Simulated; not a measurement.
# AlN2H (singlet): one geometry, many settings

Aim: run AlN2H (singlet) at one geometry under a spread of methods and options, and see what each costs and gives.

Computed with an electronic-structure code, Gaussian basis. Level: the settings change from run to run.

26 further runs of the same task are left out: 6 for a known fault of the program, 12 that didn't finish, 8 set aside as unsound or not needed.

## Step 1: The system

The geometry is a PBE0/def2-TZVP stationary point (not a proven minimum) of the parent state, kept for this charge and spin.

4 atoms, charge 0, spin multiplicity 1.

Atoms are counted from 1 here; the program's logs count them from 0.

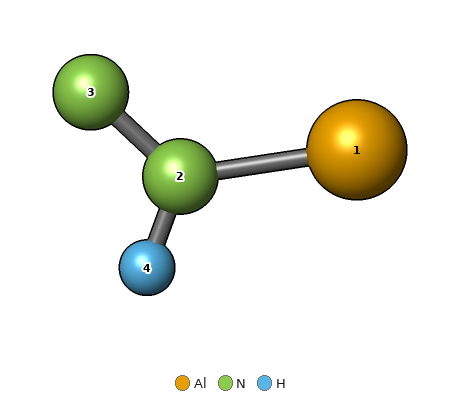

The geometry (aluminium amber, nitrogen green, hydrogen blue); atoms are numbered from 1 in the order of the file.

## Step 2: HF/def2-SVP

The input, in.yaml:

```yaml
crystal:
  periodic: [false, false, false]
  atoms:
    - {symbol: Al, position_ang: [0.000000, -0.079269, 1.203465]}
    - {symbol: N, position_ang: [0.000000, 0.413422, -0.609656]}
    - {symbol: N, position_ang: [0.000000, -0.362251, -1.647435]}
    - {symbol: H, position_ang: [0.000000, 1.410865, -0.850200]}
basis:
  gaussian: {orbitals: def2-SVP}
magnetization: {spin_polarized: true, initial_magnetization: 0}
hamiltonian: {xc: hf}
scf: {lower_state_search: full}
output: {forces: true, orbitals: {seedname: orbitals}}
```

Launch:

```sh
$ dft run in.yaml --threads 1 --pin off --events-out ev --progress --plain --max-ram 2393MiB
```

The program printed:

```text
Functional definition: HF
  name "HF"
  cite "Fock, Z. Phys. 61, 126 (1930) doi:10.1007/BF01340294"
  parent pbe
  exchange = exact_x
  correlation = 0
495 factors; integrals over basis functions are off by at most 1.4e-3 eV
mean field evaluation 1: about -9553.1287 eV, gradient 1.5e1 eV
mean field evaluation 2: about -9553.1334 eV, gradient 1.5e1 eV
mean field evaluation 4: about -9554.7345 eV, gradient 2.1e0 eV
mean field evaluation 8: about -9554.8081 eV, gradient 1.7e-1 eV
mean field evaluation 16: about -9555.3693 eV, gradient 3.8e-2 eV
mean field evaluation 32: about -9554.8086 eV, gradient 7.1e-5 eV
mean field evaluation 64: about -9555.2339 eV, gradient 3.2e-1 eV
mean field evaluation 96: about -9555.2116 eV, gradient 1.0e0 eV
mean field evaluation 128: about -9555.1584 eV, gradient 3.5e-1 eV
mean field evaluation 160: about -9554.8086 eV, gradient 6.0e-6 eV
mean field evaluation 192: about -9555.1645 eV, gradient 5.3e-2 eV
mean field -9555.36944460 eV, -351.1533502272 hartree, gradient 3.8e-7 eV, S^2 0.862400; 7 other end points of the search recorded, 0 dependent functions left out
the calculation of the forces begins
reference -9555.36944460 eV, -351.1533502272 hartree; 14, 14 occupied and 37, 37 virtual orbitals, 495 factors
Total energy: -9555.36944460 eV, -351.1533502272 hartree
Atom 0 at     0.000000    -0.079269     1.203465 Å, force     0.000000    -0.124320    -0.242989 eV/Å
Atom 1 at     0.000000     0.413422    -0.609656 Å, force    -0.000000     0.368204    -0.405639 eV/Å
Atom 2 at     0.000000    -0.362251    -1.647435 Å, force     0.000000     0.138936     0.588903 eV/Å
Atom 3 at     0.000000     1.410865    -0.850200 Å, force     0.000000    -0.382820     0.059725 eV/Å
Dipole moment:    -0.000000     0.367001     0.351600 e Å
```

It took 6.5 s on 1 thread of Intel Xeon at 2.50GHz, shared host.

From the report: ⟨S²⟩ of the determinant 0.862 (pure singlet: 0.00). The determinant is far from a pure spin state, so its energy mixes those of several spin states (harmless only where they are near-degenerate, as at dissociation).

## Step 3: BCCD on RHF/cc-pVDZ

The input, in.yaml:

```yaml
crystal:
  periodic: [false, false, false]
  atoms:
    - {symbol: Al, position_ang: [0.000000, -0.079269, 1.203465]}
    - {symbol: N, position_ang: [0.000000, 0.413422, -0.609656]}
    - {symbol: N, position_ang: [0.000000, -0.362251, -1.647435]}
    - {symbol: H, position_ang: [0.000000, 1.410865, -0.850200]}
basis:
  gaussian: {orbitals: cc-pVDZ}
magnetization: {spin_polarized: false}
correlation: {method: bccd, electrons: all}
```

Same command.

The program printed (excerpt; [...] marks lines left out):

```text
Functional definition: HF
  name "HF"
  cite "Fock, Z. Phys. 61, 126 (1930) doi:10.1007/BF01340294"
  parent pbe
[...]
498 factors; integrals over basis functions are off by at most 1.4e-3 eV
[...]
mean field -9559.58076791 eV, -351.3081135043 hartree, gradient 1.4e-6 eV, S^2 0.000000; 6 other end points of the search recorded, 0 dependent functions left out; unrestricted orbitals would lower it
determinant -9559.58076791 eV, -351.3081135043 hartree, with singles and doubles -9570.18183141 eV, -351.6976954020 hartree
determinant -9556.98907675 eV, -351.2128706108 hartree, with singles and doubles -9567.57759178 eV, -351.6019913608 hartree
reference -9559.58076791 eV, -351.3081135043 hartree; 14, 14 occupied and 37, 37 virtual orbitals, 498 factors
second order -9.74021761 eV of doubles, -0.00000000 eV of singles
cycle   1  -10.56173206 eV  change    3.9e-2 eV  update   1.4e-2
[...]
cycle  11  -10.57047044 eV  change    1.2e-5 eV  update   1.1e-5
Total energy: -9570.15123836 eV, -351.6965711281 hartree
```

Run time: 8.5 s. Hardware: 1 thread of Intel Xeon at 2.50GHz, shared host.

From the report: correlation -10.5705 eV; largest double amplitude 0.09.

## Step 4: CISD/def2-SVP

Changes to in.yaml since step 3:

```diff
@@ -8,4 +8,3 @@
 basis:
-  gaussian: {orbitals: cc-pVDZ}
-magnetization: {spin_polarized: false}
-correlation: {method: bccd, electrons: all}
+  gaussian: {orbitals: def2-SVP}
+correlation: {active_space: {ras: {orbitals: [7, 0, 37], electrons: 14, max_holes: 2, max_particles: 2}, fixed_orbitals: true}}
```

The command is unchanged.

The program printed:

```text
Functional definition: HF
  name "HF"
  cite "Fock, Z. Phys. 61, 126 (1930) doi:10.1007/BF01340294"
  parent pbe
  exchange = exact_x
  correlation = 0
495 factors; integrals over basis functions are off by at most 1.4e-3 eV
mean field evaluation 1: about -9553.1287 eV, gradient 2.1e1 eV
mean field evaluation 2: about -9553.1334 eV, gradient 2.1e1 eV
mean field evaluation 4: about -9554.7345 eV, gradient 3.0e0 eV
mean field evaluation 8: about -9554.8081 eV, gradient 2.4e-1 eV
mean field evaluation 16: about -9548.2306 eV, gradient 2.6e1 eV
mean field evaluation 32: about -9552.1713 eV, gradient 1.6e-6 eV
mean field evaluation 64: about -9552.1713 eV, gradient 3.8e-2 eV
mean field -9554.80859833 eV, -351.1327395069 hartree, gradient 1.6e-6 eV, S^2 0.000000; 5 other end points of the search recorded, 0 dependent functions left out
reference -9554.80859833 eV, -351.1327395069 hartree; 14, 14 occupied and 37, 37 virtual orbitals, 495 factors
state -9563.94933725 eV, -351.4686554663 hartree
Total energy: -9563.94933725 eV, -351.4686554663 hartree
```

It took 6.5 s on 1 thread of Intel Xeon at 2.50GHz, shared host.

From the report: 50,558 determinants.

## Step 5: MP2 on RHF/def2-SVPD

Changes to in.yaml since step 4:

```diff
@@ -8,3 +8,4 @@
 basis:
-  gaussian: {orbitals: def2-SVP}
-correlation: {active_space: {ras: {orbitals: [7, 0, 37], electrons: 14, max_holes: 2, max_particles: 2}, fixed_orbitals: true}}
+  gaussian: {orbitals: def2-SVPD}
+magnetization: {spin_polarized: false}
+correlation: {method: mp2, electrons: outside_noble_gas}
```

Launched as before.

The program printed (excerpt; [...] marks lines left out):

```text
Functional definition: HF
  name "HF"
  cite "Fock, Z. Phys. 61, 126 (1930) doi:10.1007/BF01340294"
  parent pbe
[...]
683 factors; integrals over basis functions are off by at most 1.1e-3 eV
[...]
mean field -9555.04127168 eV, -351.1412900948 hartree, gradient 1.7e-6 eV, S^2 0.000000; 7 other end points of the search recorded, 0 dependent functions left out; unrestricted orbitals would lower it
7 core orbitals not correlated: weight in the atoms' cores, before any rotation towards them, 1.000 or more for the frozen orbitals, at most 0.000 for the correlated occupied ones
reference -9555.04127168 eV, -351.1412900948 hartree; 7, 7 occupied and 58, 58 virtual orbitals, 683 factors
second order -9.95146445 eV of doubles, -0.00000000 eV of singles
Total energy: -9564.99273614 eV, -351.5069996681 hartree
```

Wall time 6 s (1 thread of Intel Xeon at 2.50GHz, shared host).

## Step 6: HF/cc-pVDZ

Changes to in.yaml since step 5:

```diff
@@ -8,4 +8,5 @@
 basis:
-  gaussian: {orbitals: def2-SVPD}
-magnetization: {spin_polarized: false}
-correlation: {method: mp2, electrons: outside_noble_gas}
+  gaussian: {orbitals: cc-pVDZ, point_charges: [{charge: 1.00, position_ang: [4.997, 0.285, -0.410]}]}
+magnetization: {spin_polarized: true, initial_magnetization: 0}
+hamiltonian: {xc: hf}
+output: {orbitals: {seedname: orbitals}}
```

Same command.

The program printed (excerpt; [...] marks lines left out):

```text
Functional definition: HF
  name "HF"
  cite "Fock, Z. Phys. 61, 126 (1930) doi:10.1007/BF01340294"
  parent pbe
[...]
498 factors; integrals over basis functions are off by at most 1.4e-3 eV
[...]
mean field -9560.16099805 eV, -351.3294365686 hartree, gradient 6.0e-6 eV, S^2 0.905398; 4 other end points of the search recorded, 0 dependent functions left out
reference -9560.16099805 eV, -351.3294365686 hartree; 14, 14 occupied and 37, 37 virtual orbitals, 498 factors
Total energy: -9560.16099805 eV, -351.3294365686 hartree
```

Run time: 5.5 s. Hardware: 1 thread of Intel Xeon at 2.50GHz, shared host.

From the report: ⟨S²⟩ of the determinant 0.905 (pure singlet: 0.00). The determinant is far from a pure spin state, so its energy mixes those of several spin states (harmless only where they are near-degenerate, as at dissociation).

## Step 7: CCSD on RHF/cc-pVDZ

The input, in.yaml:

```yaml
crystal:
  periodic: [false, false, false]
  atoms:
    - {symbol: Al, position_ang: [0.000000, -0.079269, 1.203465]}
    - {symbol: N, position_ang: [0.000000, 0.413422, -0.609656]}
    - {symbol: N, position_ang: [0.000000, -0.362251, -1.647435]}
    - {symbol: H, position_ang: [0.000000, 1.410865, -0.850200]}
basis:
  gaussian: {orbitals: cc-pVDZ}
magnetization: {spin_polarized: false}
correlation: {method: ccsd, electrons: outside_noble_gas}
accuracy: high
output: {forces: true}
```

Same command.

The program printed (excerpt; [...] marks lines left out):

```text
Functional definition: HF
  name "HF"
  cite "Fock, Z. Phys. 61, 126 (1930) doi:10.1007/BF01340294"
  parent pbe
[...]
1126 factors; integrals over basis functions are off by at most 3.0e-9 eV
[...]
mean field -9559.58084370 eV, -351.3081162894 hartree, gradient 2.5e-8 eV, S^2 0.000000; 6 other end points of the search recorded, 0 dependent functions left out; unrestricted orbitals would lower it
determinant -9559.58084370 eV, -351.3081162894 hartree, with singles and doubles -9569.93754764 eV, -351.6887181391 hartree
determinant -9556.98914410 eV, -351.2128730858 hartree, with singles and doubles -9567.33423920 eV, -351.5930483186 hartree
7 core orbitals not correlated: weight in the atoms' cores, before any rotation towards them, 1.000 or more for the frozen orbitals, at most 0.000 for the correlated occupied ones
reference -9559.58084370 eV, -351.3081162894 hartree; 7, 7 occupied and 37, 37 virtual orbitals, 1126 factors
second order -9.47467562 eV of doubles, -0.00000000 eV of singles
cycle   1  -10.35808252 eV  change   -1.4e-3 eV  update   4.3e-3
[...]
cycle  26  -10.36325245 eV  change    1.7e-9 eV  update   1.4e-9
[...]
Total energy: -9569.94409615 eV, -351.6889587924 hartree
Atom 0 at     0.000000    -0.079269     1.203465 Å, force     0.000000    -0.945311     0.801632 eV/Å
Atom 1 at     0.000000     0.413422    -0.609656 Å, force    -0.000000    -0.343177    -2.573589 eV/Å
Atom 2 at     0.000000    -0.362251    -1.647435 Å, force     0.000000     0.159895     1.987373 eV/Å
Atom 3 at     0.000000     1.410865    -0.850200 Å, force     0.000000     1.128594    -0.215417 eV/Å
Dipole moment:    -0.000000     0.420661     0.537558 e Å
```

Wall time 16 s (1 thread of Intel Xeon at 2.50GHz, shared host).

From the report: correlation -10.3633 eV; T1 0.030; largest double amplitude 0.09.

## Step 8: All runs side by side

| level | correlated | functions | energy (eV) | time |
| --- | --- | --- | --- | --- |
| HF/def2-SVP |  | 51 | -9555.3694 | 6.5 s |
| BCCD on RHF/cc-pVDZ | all | 51 | -9570.1512 | 8.5 s |
| CISD/def2-SVP | outside noble gas | 51 | -9563.9493 | 6.5 s |
| MP2 on RHF/def2-SVPD | outside noble gas | 72 | -9564.9927 | 6 s |
| HF/cc-pVDZ (beside a point charge) |  | 51 | -9560.1610 | 5.5 s |
| CCSD on RHF/cc-pVDZ | outside noble gas | 51 | -9569.9441 | 16 s |

## Step 9: What came out

| quantity | value |
| --- | --- |
| runs | 6 |
| quickest | HF/cc-pVDZ (beside a point charge), 5.5 s |
| slowest | CCSD on RHF/cc-pVDZ, 16 s |

Total energies in different bases, with other cores or another treatment of relativity can't be set against each other. CCSD on RHF/cc-pVDZ took 3 times as long as HF/cc-pVDZ (beside a point charge); the jobs differ in more than the method.
